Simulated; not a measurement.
# Where Cd_i (6-fold void) puts its levels in the gap of CdS (P6_3mc)

Charge states of Cd_i (6-fold void) in CdS (P6_3mc), set against the band edges. Model: a cell of 72 host atoms with 1 Cd put in.

Main program and level: unnamed code; place-levels on r2SCAN runs: charge-transition levels and formation energies with image-charge correction and potential alignment at the atomic sites; PAW set soft_1.

## Step 1: The structure

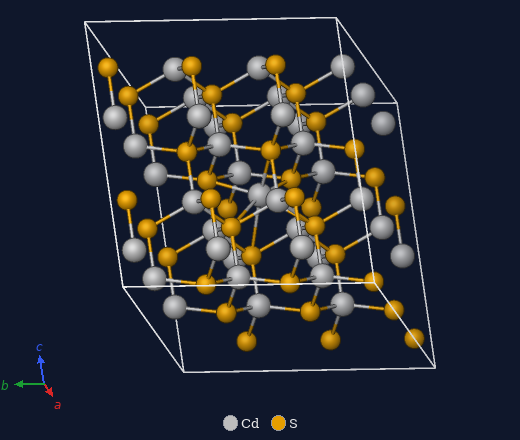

The starting structure, seen from a free direction (cadmium light grey, sulfur orange). Bonds to atoms that aren't drawn are left out.

The cell holds 73 atoms: 37 Cd and 36 S. Its edges and angles: a = 12.492 Å, b = 12.492 Å, c = 13.535 Å, α = 90.0°, β = 90.0°, γ = 120.0°. It derives from CdS (space group P6_3mc). Nearest the centre at fractional (0.667, 0.667, 0.094): Cd73 at 0.00 Å, Cd66 at 2.72 Å, S68 at 2.72 Å, S60 at 2.72 Å, Cd58 at 2.72 Å, S36 at 2.72 Å, Cd34 at 2.72 Å, Cd65 at 3.20 Å.

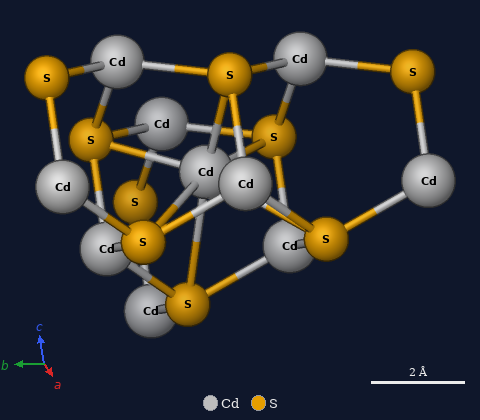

The atoms within 5 Å of the centre.

Coordinates:

```xyz
73
Lattice="12.4917 0.0000 0.0000 -6.2458 10.8181 0.0000 0.0000 0.0000 13.5350" Properties=species:S:1:pos:R:3 pbc="T T T"
Cd    2.0819    1.2020    3.3845
Cd    0.0000    2.4040    0.0007
S     2.0819    1.2020    5.9344
S     0.0000    2.4040    2.5506
Cd    2.0819    1.2020   10.1520
Cd    0.0000    2.4040    6.7682
S     2.0819    1.2020   12.7019
S     0.0000    2.4040    9.3181
Cd    0.0000    4.8080    3.3845
Cd   -2.0819    6.0101    0.0007
S     0.0000    4.8080    5.9344
S    -2.0819    6.0101    2.5506
Cd    0.0000    4.8080   10.1520
Cd   -2.0819    6.0101    6.7682
S     0.0000    4.8080   12.7019
S    -2.0819    6.0101    9.3181
Cd   -2.0819    8.4141    3.3845
Cd   -4.1639    9.6161    0.0007
S    -2.0819    8.4141    5.9344
S    -4.1639    9.6161    2.5506
Cd   -2.0819    8.4141   10.1520
Cd   -4.1639    9.6161    6.7682
S    -2.0819    8.4141   12.7019
S    -4.1639    9.6161    9.3181
Cd    6.2458    1.2020    3.3845
Cd    4.1639    2.4040    0.0007
S     6.2458    1.2020    5.9344
S     4.1639    2.4040    2.5506
Cd    6.2458    1.2020   10.1520
Cd    4.1639    2.4040    6.7682
S     6.2458    1.2020   12.7019
S     4.1639    2.4040    9.3181
Cd    4.1639    4.8080    3.3845
Cd    2.0819    6.0101    0.0007
S     4.1639    4.8080    5.9344
S     2.0819    6.0101    2.5506
Cd    4.1639    4.8080   10.1520
Cd    2.0819    6.0101    6.7682
S     4.1639    4.8080   12.7019
S     2.0819    6.0101    9.3181
Cd    2.0819    8.4141    3.3845
Cd    0.0000    9.6161    0.0007
S     2.0819    8.4141    5.9344
S     0.0000    9.6161    2.5506
Cd    2.0819    8.4141   10.1520
Cd    0.0000    9.6161    6.7682
S     2.0819    8.4141   12.7019
S     0.0000    9.6161    9.3181
Cd   10.4097    1.2020    3.3845
Cd    8.3278    2.4040    0.0007
S    10.4097    1.2020    5.9344
S     8.3278    2.4040    2.5506
Cd   10.4097    1.2020   10.1520
Cd    8.3278    2.4040    6.7682
S    10.4097    1.2020   12.7019
S     8.3278    2.4040    9.3181
Cd    8.3278    4.8080    3.3845
Cd    6.2458    6.0101    0.0007
S     8.3278    4.8080    5.9344
S     6.2458    6.0101    2.5506
Cd    8.3278    4.8080   10.1520
Cd    6.2458    6.0101    6.7682
S     8.3278    4.8080   12.7019
S     6.2458    6.0101    9.3181
Cd    6.2458    8.4141    3.3845
Cd    4.1639    9.6161    0.0007
S     6.2458    8.4141    5.9344
S     4.1639    9.6161    2.5506
Cd    6.2458    8.4141   10.1520
Cd    4.1639    9.6161    6.7682
S     6.2458    8.4141   12.7019
S     4.1639    9.6161    9.3181
Cd    4.1639    7.2121    1.2757
```

The host's dielectric constants go in as inputs: (6.29, 6.29, 6.38) for the electrons alone, (9.82, 9.82, 10.49) with the ions, computed on the host (DFPT, PBEsol, on the r2SCAN cell), and a cell off the functional's own equilibrium shifts the ionic part.

The cell's shortest repeat is 12.5 Å.

## Step 2: The runs of each charge state

Levels follow from differences of total energies between charge states, each relaxed by itself.

Each atom starts 0.05 Å or so off its site in a random direction: a symmetric start keeps its symmetry, and would miss off-centre moves and Jahn–Teller distortions. Forces are taken at one point at (¼, ¼, ¼). The cell holds 1 electron more than the neutral one, with a uniform background that keeps it neutral on the whole. The electron count is odd, so at least one spin is unpaired; this run locks the moment at 1 μB.

The sampling was tested on the host first: at the k-points planned (1x1x1 shifted 0.25 0.25 0.25) its energy lies -0.011 eV an atom from the dense-mesh value, under the bound of 0.02 eV set for this test; that bounds the host's error, not the defect's.

One state's input; the others differ in charge, spin, start and seed, and in occupations where the table says so.

qm1_M1.relax/input.yaml

```yaml
crystal:
  lattice:
    - [4.16389211, -3.0e-08, 0.0]
    - [-2.08194603, 3.60603636, 0.0]
    - [0.0, 0.0, 6.76750658]
  atoms:
    - { symbol: Cd, position: [0.66666667, 0.33333333, 0.50010523] }
    - { symbol: Cd, position: [0.33333333, 0.66666667, 0.00010523] }
    - { symbol: S, position: [0.66666667, 0.33333333, 0.87689477] }
    - { symbol: S, position: [0.33333333, 0.66666667, 0.37689477] }
  supercell: [3, 3, 2]
  defects:
    - { interstitial: { symbol: Cd, position: [0.666667, 0.666667, 0.09425] } }
total_charge: -1
basis:
  ecutwfc: 500
  xc_grid: 2
hamiltonian:
  xc: r2scan
  pseudopotentials: { kind: paw, paw: { folder: soft_1 } }
kpoints:
  mp_grid: { grid: [1, 1, 1], shift: [0.25, 0.25, 0.25] }
magnetization:
  spin_polarized: true
  initial_magnetization: 1
  spin_locking: { lock_magnetization: hard }
scf:
  occupations: { method: fixed }
  max_iter: 80
output:
  forces: true
  charged_corrections: { epsilon: [6.29, 6.29, 6.38], static_epsilon: [9.82, 9.82, 10.49] }
relax:
  f_tol: 0.02
  max_steps: 80
  random_displacement: { amplitude: 0.05, seed: 5691 }
checkpoint:
  write: "../qm1_M1.relax.run"
  compress: false
  write_wavefunctions: true
  write_every: 100000
```

On the command line:

```
dft run input.yaml --threads 6 --pin off --max-ram 37683MiB --backend cuda --events-out ev --progress --plain --runs-dir out
```

The relaxed structure is kept and the sampling changed to a 2×2×2 shifted mesh.

The run of this state that the levels use, under r2SCAN:

qm1_M1.point/input.yaml

```yaml
crystal:
  checkpoint: "../qm1_M1.relax.run"
  host: checkpoint
total_charge: -1
basis:
  ecutwfc: 500
  xc_grid: 2
hamiltonian:
  xc: r2scan
  pseudopotentials: { kind: paw, paw: { folder: soft_1 } }
kpoints:
  mp_grid: { grid: [2, 2, 2], shift: [0.5, 0.5, 0.5] }
magnetization:
  spin_polarized: true
  initial_magnetization: 1
  spin_locking: { lock_magnetization: hard }
scf:
  occupations: { method: fermi_dirac, width: 0.01 }
  max_iter: 80
output:
  forces: true
  eigenvalues: true
  charged_corrections:
    epsilon: [6.29, 6.29, 6.38]
    static_epsilon: [9.82, 9.82, 10.49]
    defect_position: [0.666667, 0.666667, 0.09425]
  eigenstates: { localisation: true }
  populations: true
  efg: {}
checkpoint:
  read: "../qm1_M1.relax.run"
  write: "../qm1_M1.point.run"
  compress: false
  write_wavefunctions: false
  write_every: 100000
```

Relaxations under r2SCAN at one point at (¼, ¼, ¼); times on 1 × NVIDIA H100 80GB HBM3 with 6 threads of AMD EPYC 7R13 (Zen 3), shared host:

```csv
charge,moment (μB),occupations,outcome,steps,largest displacement against the far atoms (Å),time
−1,1,fixed,converged,6,0.17,29 s
0,0,fixed,converged,6,0.15,16 s
+1,1,fixed,converged,5,0.18,24 s
+2,0,fixed,converged,7,0.30,20 s
```

Single points under r2SCAN at a 2×2×2 shifted mesh; times on 1 × NVIDIA H100 80GB HBM3 with 6 threads of AMD EPYC 7R13 (Zen 3), shared host:

```csv
charge,moment (μB),occupations,outcome,time
−1,1,fermi-dirac,converged,43 s
0,0,fermi-dirac,converged,22 s
+1,1,fermi-dirac,converged,48 s
+2,0,fermi-dirac,converged,21 s
```

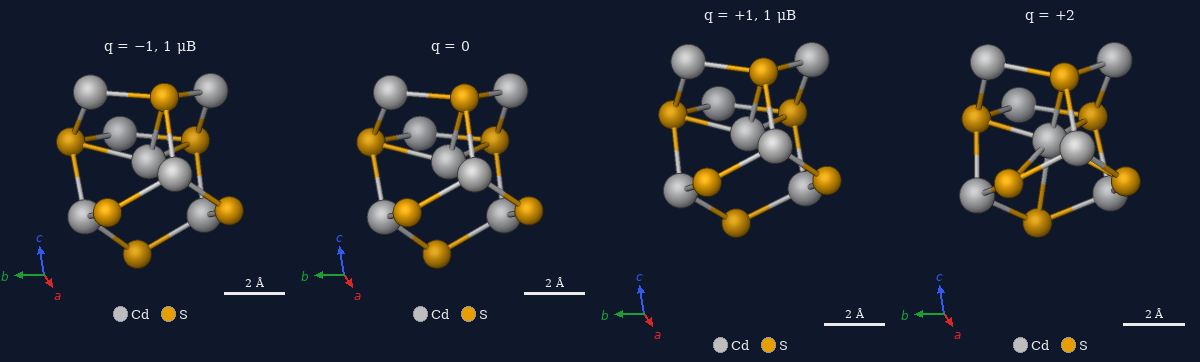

The structures near the centre after relaxation with r2SCAN, by charge.

Distances (Å) from Cd73 to the nearest atoms after relaxation with r2SCAN:

```csv
charge,moment (μB),1.,2.,3.,4.,5.,6.
−1,1,S 2.83,Cd 2.83,S 2.84,S 2.84,Cd 2.84,Cd 2.85
0,0,S 2.81,S 2.82,S 2.83,Cd 2.85,Cd 2.85,Cd 2.85
+1,1,S 2.71,S 2.71,S 2.71,Cd 2.93,Cd 2.93,Cd 2.93
+2,0,S 2.65,S 2.65,S 2.66,Cd 2.98,Cd 3.00,Cd 3.00
```

## Step 3: Placing the levels, r2SCAN

A charged cell interacts with its images and the background, and its potential has another zero than the host's. place-levels removes the first by a point-charge model, screened by the static dielectric constant since the ions have relaxed around the charge, and the second by comparing potentials at atoms far from the defect.

The host is a run of the defect-free crystal in the same cutoffs, grids and k-points, so that basis and sampling errors cancel in part in the differences. The host is run in a cell of 4 atoms on a matching mesh. Its band edges are searched through the zone by a band path, so the gap is smaller than, or equal to, that on the mesh. Chemical potentials are energies per atom of Cd (hcp), run with the same functional and cutoff.

levels.point.yaml

```yaml
host:
  run: host.point.run
states: [qm1_M1.point.run, q0.point.run, qp1_M1.point.run, qp2.point.run]
geometry_from:
  qm1_M1.point.run: qm1_M1.relax.run
  q0.point.run: q0.relax.run
  qp1_M1.point.run: qp1_M1.relax.run
  qp2.point.run: qp2.relax.run
  host.point.run: host.relax.run
chemical_potentials:
  Cd:
    energy: -8268.253598
    dataset: "<sha256 of the dataset>"
epsilon: [6.29, 6.29, 6.38]
static_epsilon: [9.82, 9.82, 10.49]
vertical:
  - { from: qm1_M1.point.run, to: qm1_M1.point_neutral.run }
  - { from: qp1_M1.point.run, to: qp1_M1.point_neutral.run }
  - { from: qp2.point.run, to: qp2.point_neutral.run }
```

On the command line:

```
dft place-levels levels.point.yaml -- --threads 6 --pin off --max-ram 37683MiB
```

Numbers of over 12 decimals in the logs are rounded to 6 here.

What it wrote:

```text
[... repeated set-up lines and file paths are left out, and long positions are rounded to six places ...]
(+2/+1) 1.464 eV above the valence edge, 0.164 eV under the conduction edge
(+1/0) 1.699 eV above the valence edge, in the conduction band; not on the lower envelope
(0/-1) 1.650 eV above the valence edge (+2.688 eV without the band-filling correction), in the conduction band; not on the lower envelope
(+1/-1) 1.674 eV above the valence edge (+2.194 eV without the band-filling correction), in the conduction band: charges between them are lowest nowhere
formation energy of charge +2: -0.765 eV with the Fermi level at the valence edge
formation energy of charge +1: +0.699 eV with the Fermi level at the valence edge
formation energy of charge 0: +2.397 eV with the Fermi level at the valence edge
formation energy of charge -1: +4.047 eV with the Fermi level at the valence edge
vertical -1 to 0: no energy, since no alignment is typed
  the change from vertical[0].from (qm1_M1.point.run) to vertical[0].to (qm1_M1.point_neutral.run): by its potential at epsilon [6.29, 6.29, 6.38] it stands at 0.099 0.225 0.203, with an rms radius of about 8.6 Å (4.7 4.7 5.5 Å across the planes of the cell's [...]
vertical +1 to 0: no energy, since no alignment is typed
  the change from vertical[1].from (qp1_M1.point.run) to vertical[1].to (qp1_M1.point_neutral.run): by its spins about the atoms it stands at 0.685 0.649 0.102, with an rms radius of about 3.8 Å (2.2 2.2 2.2 Å across the planes of the cell's vectors); [...]
vertical +2 to 0: no energy, since no alignment is typed
  the change from vertical[2].from (qp2.point.run) to vertical[2].to (qp2.point_neutral.run): by its potential at epsilon [6.29, 6.29, 6.38] it stands at 0.698 0.635 0.095, with an rms radius of about 5.0 Å (2.8 2.8 3.1 Å across the planes of the cell's [...]
  edges by r2scan, gap 1.628 eV; the host is sampled to repeats of 24.98 Å
  the defect's cells are sampled to repeats of 24.98 Å, like sampling
  charge +2: -338605.9666 eV with its correction of +1.030 eV, at epsilon [9.82, 9.82, 10.49], aligned at sites: +0.1812 eV, mean over 36 atomic sites at or beyond 6.25 Å from the defect at [0.6667, 0.6667, 0.0943], with +0.000000 for the charge's moments and [...]
  charge +1: -338598.1930 eV with its correction of +0.371 eV, at epsilon [9.82, 9.82, 10.49], aligned at sites: +0.2045 eV, mean over 36 atomic sites at or beyond 6.25 Å from the defect at [0.6667, 0.6667, 0.0943], with -0.000000 for the charge's moments and [...]
  charge 0: +0.000 eV for its dipole among its images, +0.000 omitted
  charge -1: -338581.1858 eV with its correction of -0.118 eV, at epsilon [9.82, 9.82, 10.49], aligned at sites: +0.2852 eV, mean over 36 atomic sites at or beyond 6.25 Å from the defect at [0.6667, 0.6667, 0.0943], with +0.000000 for the charge's moments and [...]
  of states[3] (qp2.point.run): it parts from the run at its places by a charge that spreads by about 2.8 Å along one vector (1.9 Å or more is wide), by its potential at epsilon [6.29, 6.29, 6.38], taken for that of held ions (one typed too small widens it), [...]
  of states[2] (qp1_M1.point.run): it parts from the run at its places by a charge that spreads by about 2.2 Å along one vector (1.9 Å or more is wide), by the spins about the atoms, where the cell does not tell a trapped carrier from a band state. [...]
  of states[1] (q0.point.run): its displacements don't fall off away from the defect: farther atoms stand 0.043 Å off the host's places. [...]
  of states[0] (qm1_M1.point.run): it parts from the run at its places by a charge that spreads by about 4.7 Å along one vector (1.9 Å or more is wide), by its potential at epsilon [6.29, 6.29, 6.38], taken for that of held ions (one typed too small widens [...]
  of vertical[0].from (qm1_M1.point.run): its displacements don't fall off away from the defect: farther atoms stand 0.046 Å off the host's places. [...]
  of vertical[0].to (qm1_M1.point_neutral.run): its displacements don't fall off away from the defect: farther atoms stand 0.046 Å off the host's places. [...]
  of vertical[1].from (qp1_M1.point.run): its displacements don't fall off away from the defect: farther atoms stand 0.012 Å off the host's places. [...]
  of vertical[1].to (qp1_M1.point_neutral.run): its displacements don't fall off away from the defect: farther atoms stand 0.012 Å off the host's places. [...]
  of vertical[2].from (qp2.point.run): its displacements don't fall off away from the defect: farther atoms stand 0.049 Å off the host's places. [...]
  of vertical[2].to (qp2.point_neutral.run): its displacements don't fall off away from the defect: farther atoms stand 0.049 Å off the host's places. [...]
```

It took 0.62 s on 6 threads of AMD EPYC 7R13 (Zen 3), shared host.

Levels between the charges placed, in eV above the valence top:

```csv
,gap (eV),(+2/+1),(+1/0),(0/−1)
r2SCAN,1.63,1.46,1.70,1.65
```

Corrections by state:

```csv
charge,moment (μB),image terms and alignment (eV),band filling (eV),ε used,"over the lowest of its charge, as the program ranks them, band filling apart (eV)"
+2,0.0,1.030,-,"principal values (9.82, 9.82, 10.49)",0.000
+1,1.0,0.371,-,"principal values (9.82, 9.82, 10.49)",0.000
0,0.0,0.000,-,-,0.000
−1,1.0,-0.118,-1.039,"principal values (9.82, 9.82, 10.49)",0.000
```

The charged structures listed were also run neutral, and place-levels reads from each pair, by the potential or the spins, how wide the charge is by which they differ; that can be the carrier of either run.

```csv
charge,rms radius (Å),spread where it is widest against the cell (Å),wide from (Å),reading
+2,5.0,2.84,1.87,wide
+1,3.8,2.18,1.87,wide
−1,8.6,4.68,1.87,wide
```

The neutral runs of these pairs need not share the spin of the lowest neutral state, and very wide values only mean spread over the cell.

From the program's caveats on the states, each cut to its opening words:

- charge +2: it parts from the run at its places by a charge that spreads by about 2.8 Å along one vector (1.9 Å or more is wide), by its potential at epsilon [6.29, 6.29, [...]
- charge +2: its displacements don't fall off away from the defect: farther atoms stand 0.049 Å off the host's places
- charge +1 (1 μB): it parts from the run at its places by a charge that spreads by about 2.2 Å along one vector (1.9 Å or more is wide), by the spins about the atoms, where the [...]
- charge +1 (1 μB): its displacements don't fall off away from the defect: farther atoms stand 0.012 Å off the host's places
- charge +1 (1 μB), −1 (1 μB): flagged: stability check not made
- charge 0: its displacements don't fall off away from the defect: farther atoms stand 0.043 Å off the host's places
- charge −1 (1 μB): it parts from the run at its places by a charge that spreads by about 4.7 Å along one vector (1.9 Å or more is wide), by its potential at epsilon [6.29, 6.29, [...]
- charge −1 (1 μB): a band-filling correction moves a carrier to the host's band edge, which changes its energy by -1.039 eV
- charge −1 (1 μB): its displacements don't fall off away from the defect: farther atoms stand 0.046 Å off the host's places
- charge −1 (1 μB): its moments are held at its close (magnetization.spin_locking), by a field of 0.155 eV a Bohr magneton, and its energy and levels are of the state that this [...]

Chemical potentials of the elements' reference phases, run alike. Formation energy by charge state (elemental references; gap 1.63 eV):

```csv
charge,at valence top (eV),at conduction bottom (eV),correction included (eV)
+2,-0.77,2.49,1.03
+1,0.70,2.33,0.37
0,2.40,2.40,0.00
−1,4.05,2.42,-1.16
```

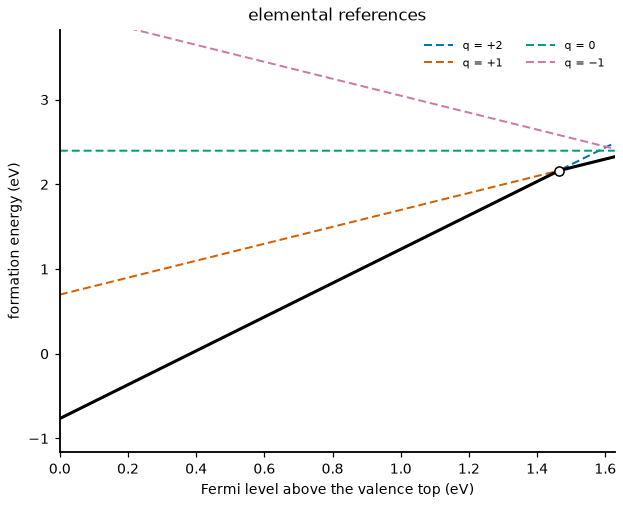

Formation energy against Fermi level; the thick line follows the lowest charge state and circles mark the transition levels.

## Step 4: Effect of the sampling

The relaxations' own energies give the levels at their sampling, for comparison.

levels.relax_mesh.yaml

```yaml
host:
  run: host.relax.run
states: [qm1_M1.relax.run, q0.relax.run, qp1_M1.relax.run, qp2.relax.run]
chemical_potentials:
  Cd:
    energy: -8268.253598
    dataset: "<sha256 of the dataset>"
```

On the command line:

```
dft place-levels levels.relax_mesh.yaml -- --threads 6 --pin off --max-ram 37683MiB
```

What it wrote:

```text
(+2/+1) 1.542 eV above the valence edge, 0.090 eV under the conduction edge
(+1/0) 1.773 eV above the valence edge, in the conduction band; not on the lower envelope
[...]
formation energy of charge +2: -0.816 eV with the Fermi level at the valence edge
formation energy of charge +1: +0.726 eV with the Fermi level at the valence edge
formation energy of charge 0: +2.499 eV with the Fermi level at the valence edge
formation energy of charge -1: +4.150 eV with the Fermi level at the valence edge
  edges by r2scan, gap 1.632 eV; the host is sampled to repeats of 18.42 Å
[... the lines on each state left out ...]
```

Run time: 0.13 s. Hardware: 6 threads.

Levels between neighbouring charges, in eV above the valence top:

```csv
,gap (eV),(+2/+1),(+1/0),(0/−1)
"one point at (¼, ¼, ¼)",1.63,1.54,1.77,1.65
a 2×2×2 shifted mesh,1.63,1.46,1.70,1.65
```

Going from one point at (¼, ¼, ¼) to a 2×2×2 shifted mesh moves the levels that carry no band-filling term by up to 0.08 eV and formation energies against the elements by up to 0.10 eV; band-filling terms, which differ between samplings, are in these energies.

## Step 5: Summary of results

| Item | Value |
| --- | --- |
| gap of the host | 1.63 eV (r2SCAN) |
| level (plus 2/plus 1) | 1.46 eV above the valence top |
| level (plus 1/0) | 1.70 eV above the valence top, past the conduction bottom, not a change between lowest states |
| level (0/minus 1) | 1.65 eV above the valence top, past the conduction bottom, not a change between lowest states (2.69 eV above the valence top without the band-filling term) |
| lowest of the charges placed, just above the valence top (0.02 eV) | +2 |
| lowest of the charges placed, just below the conduction bottom (0.02 eV) | +1 |
| lowest formation energy at mid-gap of the charges run, elemental references | 0.86 eV |

In words: Of the charges placed (−1, 0, +1 and +2), the lowest changes at 1.46 eV (+2/+1) above the valence top, in a gap of 1.63 eV. (+2/+1) lies nearer to a band edge than the share of the finite-size correction in it (0.66 eV), and that correction holds for a localised charge alone. (+1/0) lies 0.07 eV from a band edge, less than the doubt on such levels. Charges above +2 were not placed, so these runs say nothing of levels that involve them. States placed: +2 at 0 μB; +1 at 1 μB; 0 at 0 μB; −1 at 1 μB. Other spin states or structures, where not listed, weren't placed. The program finds carriers beyond a band edge of the host and adds a band-filling term at charge −1 (-1.04 eV); steps to such a charge show no bound level, and a defect level inside a band would be read the same way. Going from one point at (¼, ¼, ¼) to a 2×2×2 shifted mesh moves the levels that carry no band-filling term by up to 0.08 eV and formation energies against the elements by up to 0.10 eV; band-filling terms, which differ between samplings, are in these energies. Keep in mind: r2SCAN makes the gap too small and tends to spread out bound carriers; spin–orbit coupling, which can matter with heavy atoms, is left out; force components of up to 0.12 eV/Å remain in a run at the final settings.

[Logs are printed without paths, hosts, clocks, repeated set-up lines and the standing remarks that a program may print on its own settings, such as how far it seeks lower states.]

[Hosts, paths, dates, database ids (printed as entryN), source tags and the programs' standing remarks are cut or masked in the printed files.]

[Where a table of states has a column of steps, it counts the stored structures, which are thinned; the runs took as many ionic steps or more.]

[A defect's name tells the site on which it was built; relaxed atoms can leave that site.]

[For some hosts the program warned that the k-mesh of the response run may be too coarse for force constants and the static dielectric constant; such warnings are not shown here.]
